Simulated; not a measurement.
# Run report: C5H12OZn, geometry relaxation (part 1 of 3)

- system: C5H12OZn
- method: RKS PBE0-D4/def2-TZVP

The geometry is a transition state displaced along its imaginary mode. The reaction was set up to form Zn1–O4 and C2–C5 and to break Zn1–C2 (atoms counted from 1 in the order of the input); sticks are drawn by distance alone. Figures and captions count atoms from 1; the log counts them from 0 in places.

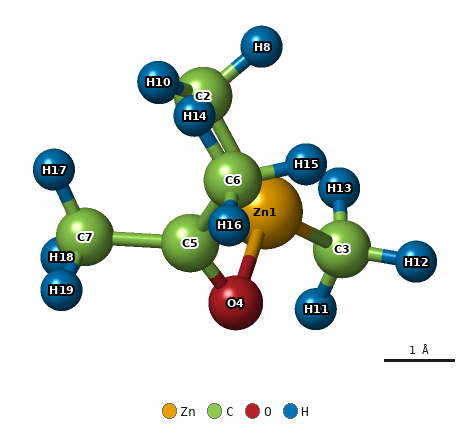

Figure 1. The input geometry (ball-and-stick view, seen at a tilt; atoms are numbered from 1 in the order of the input). Sticks mark near contacts. Bond lengths as drawn: C–C 1.51 Å, C–H 1.09 to 1.14 Å, C–O 1.22 Å, C–Zn 1.94 to 2.02 Å and O–Zn 2.12 Å.

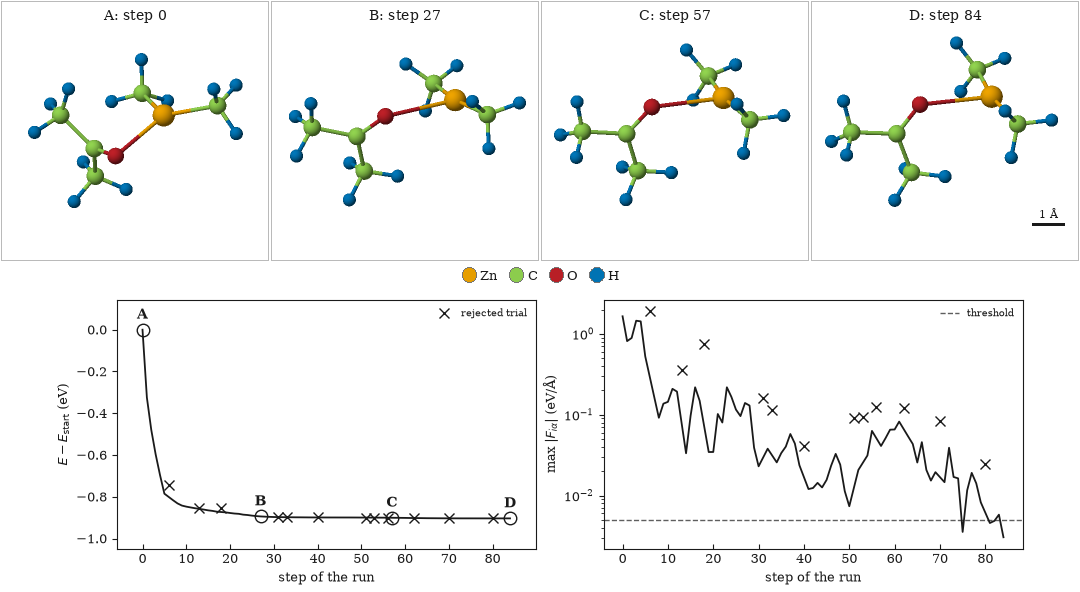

Figure 2. Frames of the relaxation (ball-and-stick view, seen at a tilt) above the curves, on which the letters mark them (the first geometry is step 0 here and step 1 in the log).

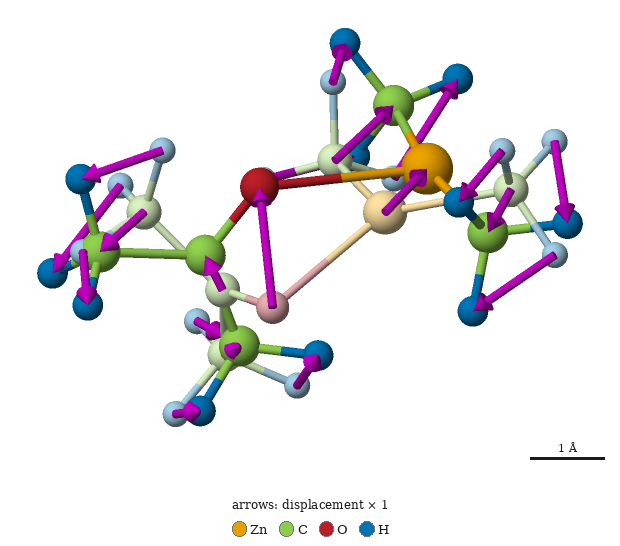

Figure 3. Start (faint) and end (solid) with the displacements as pink arrows, at true length (ball-and-stick view, seen at a tilt). The two geometries are laid on each other by the best rigid fit. O4 moves most after the best rigid fit: 1.79 Å. Largest moves by element: O 1.79 Å, H 1.73 Å, C 1.34 Å, Zn 1.11 Å. Distances before and after: Zn1–O4 2.123 → 2.417 Å, Zn1–C3 2.015 → 1.958 Å, C2–H10 1.139 → 1.095 Å, Zn1–C2 1.940 → 1.958 Å. Among the angles that change: C2–Zn1–C3 132.4° → 168.1°, Zn1–O4–C5 91.9° → 127.5°, C3–Zn1–O4 123.7° → 96.7°. Over 84 geometry steps the energy falls by 0.904 eV. Largest force component: 1.6 eV/Å at the start, 0.003 eV/Å at the end. The line search rejected the trial steps at points 6, 13, 18, 31, 33, 40, 51, 53 and more (counted from 0) and went back. (Atoms are counted from 1 in the order of the input.)

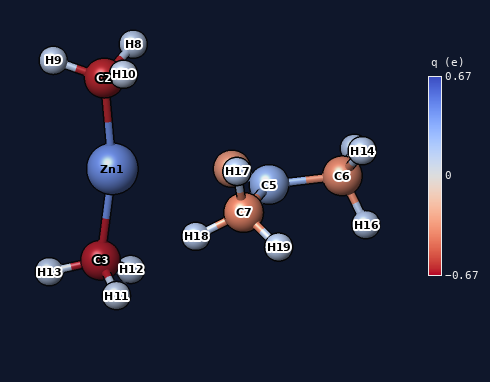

Figure 4. Mulliken charges, as the colour of each atom (ball-and-stick view, seen at a tilt; atoms are numbered from 1 in the order of the input). By element: Zn +0.42, C −0.63 to +0.27, O −0.32 and H +0.11 to +0.16 e.

These pictures come from the run below.

**Input file**
```yaml
crystal:
  periodic: [false, false, false]
  atoms:
    - {symbol: Zn, position_ang: [-0.907204, 0.079970, -0.932205]}
    - {symbol: C, position_ang: [-0.451104, -1.477051, 0.131353]}
    - {symbol: C, position_ang: [-2.254591, 0.375422, -2.401620]}
    - {symbol: O, position_ang: [0.393734, 1.593203, -0.206859]}
    - {symbol: C, position_ang: [0.905471, 0.827845, 0.587416]}
    - {symbol: C, position_ang: [0.433006, 0.733903, 2.021361]}
    - {symbol: C, position_ang: [2.173646, 0.071531, 0.257844]}
    - {symbol: H, position_ang: [-1.400497, -1.700941, 0.623637]}
    - {symbol: H, position_ang: [-0.231176, -2.218377, -0.641515]}
    - {symbol: H, position_ang: [0.362827, -1.566021, 0.923115]}
    - {symbol: H, position_ang: [-1.841812, 0.719775, -3.353264]}
    - {symbol: H, position_ang: [-3.076608, 1.044980, -2.133149]}
    - {symbol: H, position_ang: [-2.698025, -0.614072, -2.582351]}
    - {symbol: H, position_ang: [0.713282, -0.180449, 2.549921]}
    - {symbol: H, position_ang: [-0.636538, 0.906513, 2.124808]}
    - {symbol: H, position_ang: [0.965360, 1.578643, 2.478804]}
    - {symbol: H, position_ang: [2.372155, -0.806256, 0.879509]}
    - {symbol: H, position_ang: [2.239170, -0.199590, -0.794091]}
    - {symbol: H, position_ang: [2.938906, 0.830971, 0.467286]}
basis:
  gaussian: {orbitals: def2-TZVP}
hamiltonian: {xc: pbe0, dispersion: d4}
relax: {f_tol: 0.005, max_steps: 200}
```

Launch command:
```bash
dft run in.yaml --threads 5 --pin off --events-out ev --progress --plain --max-ram 66560MiB --backend cuda --devices 0, --max-vram 37GiB
```

**What the program printed**
```
Functional definition: PBE0
  name "PBE0"
  cite "Adamo & Barone, J. Chem. Phys. 110, 6158 (1999) doi:10.1063/1.478522"
  cite "Perdew, Burke & Ernzerhof, Phys. Rev. Lett. 77, 3865 (1996) doi:10.1103/PhysRevLett.77.3865"
  parent pbe
  parameter a = 0.25
  parameter kappa = 0.804
  parameter beta = 0.06672455060314922
  exchange = (1 - a)*pbe_x(kappa = kappa, mu = beta*pi^2/3) + a*exact_x
  correlation = pbe_c(beta = beta)
2120 factors; their error is unknown
mean field evaluation 1: about -55814.3903 eV, gradient 1.0e2 eV
mean field evaluation 2: about -55804.1273 eV, gradient 1.3e2 eV
mean field evaluation 4: about -55833.8474 eV, gradient 6.8e0 eV
mean field evaluation 8: about -55833.9147 eV, gradient 4.2e-1 eV
mean field evaluation 16: about -55833.9838 eV, gradient 6.2e-3 eV
mean field -55833.98379340 eV, -2051.8610587739 hartree, gradient 2.3e-5 eV, S^2 0.000000; 0 other end points of the search recorded, 0 dependent functions left out
the calculation of the forces begins
reference -55833.98383454 eV, -2051.8610602857 hartree; 40, 40 occupied and 266, 266 virtual orbitals, 2120 factors
relax step   1: F+E_penalty+E_count = -55834.35393175 eV  Δ(F+E_penalty+E_count) = +0.000e0 eV  max|allowed force component| = 1.649e0 eV/Å  Δτ_max = 0.0000 Å  (33 SCF iters, accepted)
these checks for a lower state are left out or cut short: starts, cluster_reference, orbital_swaps, neighbouring_geometries, increment
2120 factors; their error is unknown
mean field -55834.31866461 eV, -2051.8733650639 hartree, gradient 1.2e-5 eV, S^2 0.000000; 0 other end points of the search recorded, 0 dependent functions left out
the calculation of the forces begins
reference -55834.31870603 eV, -2051.8733665859 hartree; 40, 40 occupied and 266, 266 virtual orbitals, 2120 factors
relax step   2: F+E_penalty+E_count = -55834.67886033 eV  Δ(F+E_penalty+E_count) = -3.249e-1 eV  max|allowed force component| = 8.132e-1 eV/Å  Δτ_max = 0.1946 Å  (33 SCF iters, accepted)
[... from here on the SCF iterations and repeated set-up lines of each step are left out, up to the last step ...]
relax step   3: F+E_penalty+E_count = -55834.83320109 eV  Δ(F+E_penalty+E_count) = -1.543e-1 eV  max|allowed force component| = 8.899e-1 eV/Å  Δτ_max = 0.1761 Å  (36 SCF iters, accepted)
relax step   4: F+E_penalty+E_count = -55834.95046100 eV  Δ(F+E_penalty+E_count) = -1.173e-1 eV  max|allowed force component| = 1.454e0 eV/Å  Δτ_max = 0.1909 Å  (35 SCF iters, accepted)
relax step   5: F+E_penalty+E_count = -55835.04990457 eV  Δ(F+E_penalty+E_count) = -9.944e-2 eV  max|allowed force component| = 1.427e0 eV/Å  Δτ_max = 0.1912 Å  (33 SCF iters, accepted)
relax step   6: F+E_penalty+E_count = -55835.13916411 eV  Δ(F+E_penalty+E_count) = -8.926e-2 eV  max|allowed force component| = 5.264e-1 eV/Å  Δτ_max = 0.1707 Å  (33 SCF iters, accepted)
relax step   7: F+E_penalty+E_count = -55835.09644963 eV  Δ(F+E_penalty+E_count) = +4.271e-2 eV  max|allowed force component| = 1.927e0 eV/Å  Δτ_max = 0.1855 Å  (32 SCF iters, rejected (line search))
relax step   8: F+E_penalty+E_count = -55835.17083768 eV  Δ(F+E_penalty+E_count) = -3.167e-2 eV  max|allowed force component| = 1.639e-1 eV/Å  Δτ_max = 0.0900 Å  (33 SCF iters, accepted)
relax step   9: F+E_penalty+E_count = -55835.18577884 eV  Δ(F+E_penalty+E_count) = -1.494e-2 eV  max|allowed force component| = 9.160e-2 eV/Å  Δτ_max = 0.0979 Å  (33 SCF iters, accepted)
relax step  10: F+E_penalty+E_count = -55835.19611909 eV  Δ(F+E_penalty+E_count) = -1.034e-2 eV  max|allowed force component| = 1.368e-1 eV/Å  Δτ_max = 0.1471 Å  (33 SCF iters, accepted)
relax step  11: F+E_penalty+E_count = -55835.20119528 eV  Δ(F+E_penalty+E_count) = -5.076e-3 eV  max|allowed force component| = 1.442e-1 eV/Å  Δτ_max = 0.1238 Å  (33 SCF iters, accepted)
relax step  12: F+E_penalty+E_count = -55835.20510880 eV  Δ(F+E_penalty+E_count) = -3.914e-3 eV  max|allowed force component| = 2.088e-1 eV/Å  Δτ_max = 0.1149 Å  (33 SCF iters, accepted)
relax step  13: F+E_penalty+E_count = -55835.20888142 eV  Δ(F+E_penalty+E_count) = -3.773e-3 eV  max|allowed force component| = 1.930e-1 eV/Å  Δτ_max = 0.1006 Å  (33 SCF iters, accepted)
relax step  14: F+E_penalty+E_count = -55835.20798848 eV  Δ(F+E_penalty+E_count) = +8.929e-4 eV  max|allowed force component| = 3.569e-1 eV/Å  Δτ_max = 0.1513 Å  (33 SCF iters, rejected (line search))
relax step  15: F+E_penalty+E_count = -55835.21526452 eV  Δ(F+E_penalty+E_count) = -6.383e-3 eV  max|allowed force component| = 3.330e-2 eV/Å  Δτ_max = 0.0757 Å  (33 SCF iters, accepted)
relax step  16: F+E_penalty+E_count = -55835.21901387 eV  Δ(F+E_penalty+E_count) = -3.749e-3 eV  max|allowed force component| = 9.693e-2 eV/Å  Δτ_max = 0.1000 Å  (33 SCF iters, accepted)
relax step  17: F+E_penalty+E_count = -55835.22166494 eV  Δ(F+E_penalty+E_count) = -2.651e-3 eV  max|allowed force component| = 2.183e-1 eV/Å  Δτ_max = 0.1427 Å  (32 SCF iters, accepted)
relax step  18: F+E_penalty+E_count = -55835.22547163 eV  Δ(F+E_penalty+E_count) = -3.807e-3 eV  max|allowed force component| = 1.486e-1 eV/Å  Δτ_max = 0.0801 Å  (33 SCF iters, accepted)
relax step  19: F+E_penalty+E_count = -55835.20739663 eV  Δ(F+E_penalty+E_count) = +1.807e-2 eV  max|allowed force component| = 7.511e-1 eV/Å  Δτ_max = 0.1272 Å  (34 SCF iters, rejected (line search))
relax step  20: F+E_penalty+E_count = -55835.22870902 eV  Δ(F+E_penalty+E_count) = -3.237e-3 eV  max|allowed force component| = 3.450e-2 eV/Å  Δτ_max = 0.0636 Å  (33 SCF iters, accepted)
relax step  21: F+E_penalty+E_count = -55835.23168151 eV  Δ(F+E_penalty+E_count) = -2.972e-3 eV  max|allowed force component| = 3.457e-2 eV/Å  Δτ_max = 0.0966 Å  (33 SCF iters, accepted)
relax step  22: F+E_penalty+E_count = -55835.23422627 eV  Δ(F+E_penalty+E_count) = -2.545e-3 eV  max|allowed force component| = 1.020e-1 eV/Å  Δτ_max = 0.1469 Å  (34 SCF iters, accepted)
relax step  23: F+E_penalty+E_count = -55835.23570881 eV  Δ(F+E_penalty+E_count) = -1.483e-3 eV  max|allowed force component| = 8.002e-2 eV/Å  Δτ_max = 0.0382 Å  (34 SCF iters, accepted)
relax step  24: F+E_penalty+E_count = -55835.23956214 eV  Δ(F+E_penalty+E_count) = -3.853e-3 eV  max|allowed force component| = 2.183e-1 eV/Å  Δτ_max = 0.1917 Å  (35 SCF iters, accepted)
relax step  25: F+E_penalty+E_count = -55835.24136749 eV  Δ(F+E_penalty+E_count) = -1.805e-3 eV  max|allowed force component| = 1.661e-1 eV/Å  Δτ_max = 0.0540 Å  (33 SCF iters, accepted)
relax step  26: F+E_penalty+E_count = -55835.24424233 eV  Δ(F+E_penalty+E_count) = -2.875e-3 eV  max|allowed force component| = 1.158e-1 eV/Å  Δτ_max = 0.0824 Å  (34 SCF iters, accepted)
relax step  27: F+E_penalty+E_count = -55835.24651465 eV  Δ(F+E_penalty+E_count) = -2.272e-3 eV  max|allowed force component| = 9.604e-2 eV/Å  Δτ_max = 0.0763 Å  (34 SCF iters, accepted)
relax step  28: F+E_penalty+E_count = -55835.24814190 eV  Δ(F+E_penalty+E_count) = -1.627e-3 eV  max|allowed force component| = 1.396e-1 eV/Å  Δτ_max = 0.0967 Å  (34 SCF iters, accepted)
relax step  29: F+E_penalty+E_count = -55835.24919737 eV  Δ(F+E_penalty+E_count) = -1.055e-3 eV  max|allowed force component| = 1.297e-1 eV/Å  Δτ_max = 0.0350 Å  (33 SCF iters, accepted)
relax step  30: F+E_penalty+E_count = -55835.25012168 eV  Δ(F+E_penalty+E_count) = -9.243e-4 eV  max|allowed force component| = 3.906e-2 eV/Å  Δτ_max = 0.0325 Å  (34 SCF iters, accepted)
relax step  31: F+E_penalty+E_count = -55835.25094224 eV  Δ(F+E_penalty+E_count) = -8.206e-4 eV  max|allowed force component| = 2.298e-2 eV/Å  Δτ_max = 0.0715 Å  (33 SCF iters, accepted)
relax step  32: F+E_penalty+E_count = -55835.24982909 eV  Δ(F+E_penalty+E_count) = +1.113e-3 eV  max|allowed force component| = 1.624e-1 eV/Å  Δτ_max = 0.1402 Å  (33 SCF iters, rejected (line search))
relax step  33: F+E_penalty+E_count = -55835.25168646 eV  Δ(F+E_penalty+E_count) = -7.442e-4 eV  max|allowed force component| = 3.795e-2 eV/Å  Δτ_max = 0.0663 Å  (33 SCF iters, accepted)
relax step  34: F+E_penalty+E_count = -55835.25167677 eV  Δ(F+E_penalty+E_count) = +9.686e-6 eV  max|allowed force component| = 1.147e-1 eV/Å  Δτ_max = 0.0993 Å  (33 SCF iters, rejected (line search))
relax step  35: F+E_penalty+E_count = -55835.25211495 eV  Δ(F+E_penalty+E_count) = -4.285e-4 eV  max|allowed force component| = 2.570e-2 eV/Å  Δτ_max = 0.0489 Å  (33 SCF iters, accepted)
relax step  36: F+E_penalty+E_count = -55835.25236495 eV  Δ(F+E_penalty+E_count) = -2.500e-4 eV  max|allowed force component| = 3.353e-2 eV/Å  Δτ_max = 0.0484 Å  (33 SCF iters, accepted)
relax step  37: F+E_penalty+E_count = -55835.25245438 eV  Δ(F+E_penalty+E_count) = -8.943e-5 eV  max|allowed force component| = 4.027e-2 eV/Å  Δτ_max = 0.0230 Å  (35 SCF iters, accepted)
relax step  38: F+E_penalty+E_count = -55835.25263068 eV  Δ(F+E_penalty+E_count) = -1.763e-4 eV  max|allowed force component| = 5.768e-2 eV/Å  Δτ_max = 0.0326 Å  (34 SCF iters, accepted)
relax step  39: F+E_penalty+E_count = -55835.25281713 eV  Δ(F+E_penalty+E_count) = -1.864e-4 eV  max|allowed force component| = 4.393e-2 eV/Å  Δτ_max = 0.0378 Å  (34 SCF iters, accepted)
relax step  40: F+E_penalty+E_count = -55835.25294592 eV  Δ(F+E_penalty+E_count) = -1.288e-4 eV  max|allowed force component| = 2.367e-2 eV/Å  Δτ_max = 0.0206 Å  (34 SCF iters, accepted)
relax step  41: F+E_penalty+E_count = -55835.25294572 eV  Δ(F+E_penalty+E_count) = +2.055e-7 eV  max|allowed force component| = 4.125e-2 eV/Å  Δτ_max = 0.0295 Å  (34 SCF iters, rejected (line search))
relax step  42: F+E_penalty+E_count = -55835.25305391 eV  Δ(F+E_penalty+E_count) = -1.080e-4 eV  max|allowed force component| = 1.203e-2 eV/Å  Δτ_max = 0.0143 Å  (35 SCF iters, accepted)
relax step  43: F+E_penalty+E_count = -55835.25311425 eV  Δ(F+E_penalty+E_count) = -6.034e-5 eV  max|allowed force component| = 1.238e-2 eV/Å  Δτ_max = 0.0237 Å  (34 SCF iters, accepted)
relax step  44: F+E_penalty+E_count = -55835.25314993 eV  Δ(F+E_penalty+E_count) = -3.568e-5 eV  max|allowed force component| = 1.434e-2 eV/Å  Δτ_max = 0.0258 Å  (33 SCF iters, accepted)
relax step  45: F+E_penalty+E_count = -55835.25316927 eV  Δ(F+E_penalty+E_count) = -1.933e-5 eV  max|allowed force component| = 1.259e-2 eV/Å  Δτ_max = 0.0106 Å  (35 SCF iters, accepted)
relax step  46: F+E_penalty+E_count = -55835.25321001 eV  Δ(F+E_penalty+E_count) = -4.074e-5 eV  max|allowed force component| = 1.562e-2 eV/Å  Δτ_max = 0.0287 Å  (34 SCF iters, accepted)
relax step  47: F+E_penalty+E_count = -55835.25322654 eV  Δ(F+E_penalty+E_count) = -1.653e-5 eV  max|allowed force component| = 2.342e-2 eV/Å  Δτ_max = 0.0320 Å  (34 SCF iters, accepted)
relax step  48: F+E_penalty+E_count = -55835.25323503 eV  Δ(F+E_penalty+E_count) = -8.487e-6 eV  max|allowed force component| = 3.275e-2 eV/Å  Δτ_max = 0.0232 Å  (34 SCF iters, accepted)
relax step  49: F+E_penalty+E_count = -55835.25327914 eV  Δ(F+E_penalty+E_count) = -4.411e-5 eV  max|allowed force component| = 2.411e-2 eV/Å  Δτ_max = 0.0135 Å  (35 SCF iters, accepted)
relax step  50: F+E_penalty+E_count = -55835.25336607 eV  Δ(F+E_penalty+E_count) = -8.693e-5 eV  max|allowed force component| = 1.133e-2 eV/Å  Δτ_max = 0.0052 Å  (36 SCF iters, accepted)
relax step  51: F+E_penalty+E_count = -55835.25346918 eV  Δ(F+E_penalty+E_count) = -1.031e-4 eV  max|allowed force component| = 7.365e-3 eV/Å  Δτ_max = 0.0241 Å  (35 SCF iters, accepted)
relax step  52: F+E_penalty+E_count = -55835.25337177 eV  Δ(F+E_penalty+E_count) = +9.741e-5 eV  max|allowed force component| = 9.217e-2 eV/Å  Δτ_max = 0.1173 Å  (33 SCF iters, rejected (line search))
relax step  53: F+E_penalty+E_count = -55835.25371152 eV  Δ(F+E_penalty+E_count) = -2.423e-4 eV  max|allowed force component| = 2.071e-2 eV/Å  Δτ_max = 0.0571 Å  (33 SCF iters, accepted)
relax step  54: F+E_penalty+E_count = -55835.25370265 eV  Δ(F+E_penalty+E_count) = +8.876e-6 eV  max|allowed force component| = 9.365e-2 eV/Å  Δτ_max = 0.0973 Å  (33 SCF iters, rejected (line search))
relax step  55: F+E_penalty+E_count = -55835.25394483 eV  Δ(F+E_penalty+E_count) = -2.333e-4 eV  max|allowed force component| = 3.128e-2 eV/Å  Δτ_max = 0.0466 Å  (33 SCF iters, accepted)
relax step  56: F+E_penalty+E_count = -55835.25404858 eV  Δ(F+E_penalty+E_count) = -1.038e-4 eV  max|allowed force component| = 6.300e-2 eV/Å  Δτ_max = 0.0479 Å  (34 SCF iters, accepted)
relax step  57: F+E_penalty+E_count = -55835.25382355 eV  Δ(F+E_penalty+E_count) = +2.250e-4 eV  max|allowed force component| = 1.242e-1 eV/Å  Δτ_max = 0.0733 Å  (33 SCF iters, rejected (line search))
relax step  58: F+E_penalty+E_count = -55835.25451868 eV  Δ(F+E_penalty+E_count) = -4.701e-4 eV  max|allowed force component| = 4.103e-2 eV/Å  Δτ_max = 0.0350 Å  (34 SCF iters, accepted)
relax step  59: F+E_penalty+E_count = -55835.25473246 eV  Δ(F+E_penalty+E_count) = -2.138e-4 eV  max|allowed force component| = 5.127e-2 eV/Å  Δτ_max = 0.0365 Å  (33 SCF iters, accepted)
relax step  60: F+E_penalty+E_count = -55835.25494372 eV  Δ(F+E_penalty+E_count) = -2.113e-4 eV  max|allowed force component| = 6.523e-2 eV/Å  Δτ_max = 0.0387 Å  (34 SCF iters, accepted)
relax step  61: F+E_penalty+E_count = -55835.25519854 eV  Δ(F+E_penalty+E_count) = -2.548e-4 eV  max|allowed force component| = 6.562e-2 eV/Å  Δτ_max = 0.0268 Å  (35 SCF iters, accepted)
relax step  62: F+E_penalty+E_count = -55835.25556890 eV  Δ(F+E_penalty+E_count) = -3.704e-4 eV  max|allowed force component| = 8.210e-2 eV/Å  Δτ_max = 0.0706 Å  (33 SCF iters, accepted)
relax step  63: F+E_penalty+E_count = -55835.25541828 eV  Δ(F+E_penalty+E_count) = +1.506e-4 eV  max|allowed force component| = 1.196e-1 eV/Å  Δτ_max = 0.0414 Å  (34 SCF iters, rejected (line search))
relax step  64: F+E_penalty+E_count = -55835.25599907 eV  Δ(F+E_penalty+E_count) = -4.302e-4 eV  max|allowed force component| = 5.357e-2 eV/Å  Δτ_max = 0.0201 Å  (35 SCF iters, accepted)
relax step  65: F+E_penalty+E_count = -55835.25631238 eV  Δ(F+E_penalty+E_count) = -3.133e-4 eV  max|allowed force component| = 4.339e-2 eV/Å  Δτ_max = 0.0363 Å  (35 SCF iters, accepted)
relax step  66: F+E_penalty+E_count = -55835.25659225 eV  Δ(F+E_penalty+E_count) = -2.799e-4 eV  max|allowed force component| = 2.560e-2 eV/Å  Δτ_max = 0.0491 Å  (33 SCF iters, accepted)
relax step  67: F+E_penalty+E_count = -55835.25674691 eV  Δ(F+E_penalty+E_count) = -1.547e-4 eV  max|allowed force component| = 4.574e-2 eV/Å  Δτ_max = 0.0622 Å  (34 SCF iters, accepted)
relax step  68: F+E_penalty+E_count = -55835.25686121 eV  Δ(F+E_penalty+E_count) = -1.143e-4 eV  max|allowed force component| = 2.073e-2 eV/Å  Δτ_max = 0.0091 Å  (36 SCF iters, accepted)
relax step  69: F+E_penalty+E_count = -55835.25701662 eV  Δ(F+E_penalty+E_count) = -1.554e-4 eV  max|allowed force component| = 1.530e-2 eV/Å  Δτ_max = 0.0395 Å  (35 SCF iters, accepted)
relax step  70: F+E_penalty+E_count = -55835.25718176 eV  Δ(F+E_penalty+E_count) = -1.651e-4 eV  max|allowed force component| = 1.946e-2 eV/Å  Δτ_max = 0.0759 Å  (34 SCF iters, accepted)
relax step  71: F+E_penalty+E_count = -55835.25700524 eV  Δ(F+E_penalty+E_count) = +1.765e-4 eV  max|allowed force component| = 8.311e-2 eV/Å  Δτ_max = 0.0732 Å  (34 SCF iters, rejected (line search))
relax step  72: F+E_penalty+E_count = -55835.25730619 eV  Δ(F+E_penalty+E_count) = -1.244e-4 eV  max|allowed force component| = 1.462e-2 eV/Å  Δτ_max = 0.0352 Å  (34 SCF iters, accepted)
relax step  73: F+E_penalty+E_count = -55835.25734405 eV  Δ(F+E_penalty+E_count) = -3.786e-5 eV  max|allowed force component| = 3.900e-2 eV/Å  Δτ_max = 0.0467 Å  (34 SCF iters, accepted)
relax step  74: F+E_penalty+E_count = -55835.25740792 eV  Δ(F+E_penalty+E_count) = -6.387e-5 eV  max|allowed force component| = 1.697e-2 eV/Å  Δτ_max = 0.0054 Å  (36 SCF iters, accepted)
```

Time and hardware: the PBE0-D4/def2-TZVP run behind this (19 atoms in its input) needed 3.9 min of wall time on one NVIDIA H100 GPU, with 5 threads of AMD EPYC 7R13. The host and GPU were shared with other jobs. The program was a development build.
